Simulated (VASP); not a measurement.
# Bands of InSe along high-symmetry lines, by element

InSe, trigonal, space group R3m (No. 160), with a = 4.000 Å and c = 25.320 Å. An LDA calculation by VASP (a plane-wave cutoff of 300 eV and 4 × 4 × 4 k-points). The size of the dots shows how much of each state lies on each element, as shares of the weight projected on atoms.

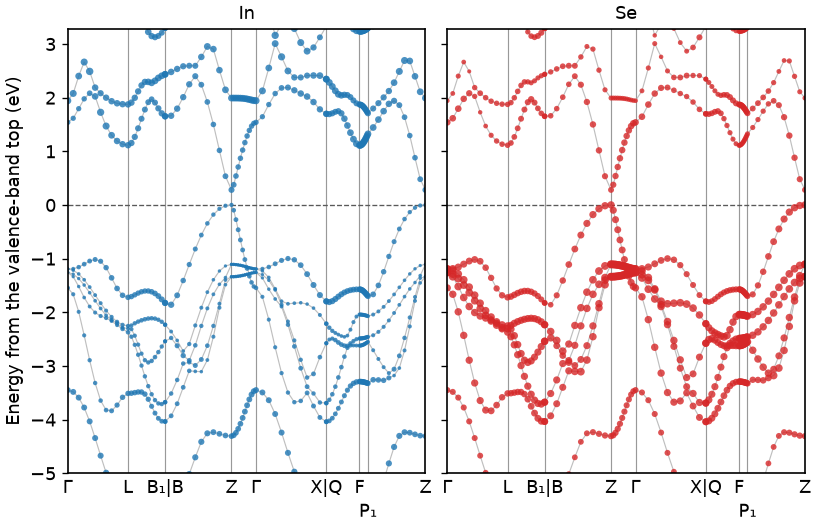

At the valence-band top, at Z, 75 % of the weight lies on Se and 25 % on In. At the conduction-band bottom, at Z, 51 % of the weight lies on In and 49 % on Se. Both band edges lie at Z on this path. The gap is 0.28 eV and direct on this path, to within 0.01 eV. The run leaves out spin–orbit coupling, which for In splits and shifts bands noticeably.

Cost of the run (VASP, SCF and bands, LDA, InSe, 4 atoms, k-mesh 4×4×4, cutoff 300 eV): 85 s of wall time on 4 MPI ranks of Intel Xeon 6975P-C (Granite Rapids), shared host.
